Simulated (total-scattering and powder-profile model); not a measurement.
# Preferred orientation in the powder pattern of In₂S₃

In₂S₃ (space group Cc, No. 9); a = 6.911 Å, b = 11.957 Å, c = 6.862 Å and β = 109.3° (computed by DFT). The lines were simulated for Cu Kα₁ radiation, once for crystallites that point in all directions alike and once for a sample with a preferred orientation. Lines that stand closer than their width are drawn as one, and each pattern is scaled to its own strongest.

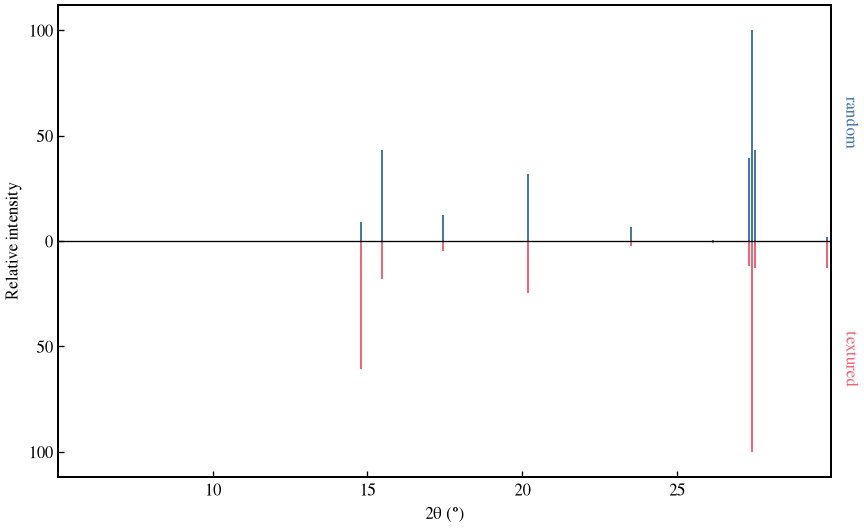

(020) at 14.8° changes most, from 9 % to 61 % of the strongest peak. The texture follows the March–Dollase function with parameter 0.5, under 1: crystallites lie mostly with (010) planes parallel to the sample's surface, as plates do, and reflections of planes near to them gain. All lines stay in place. Only the intensities mislead, for instance when they are used to find atomic positions or phase fractions. The run says nothing on whether this crystal structure is the stable one.
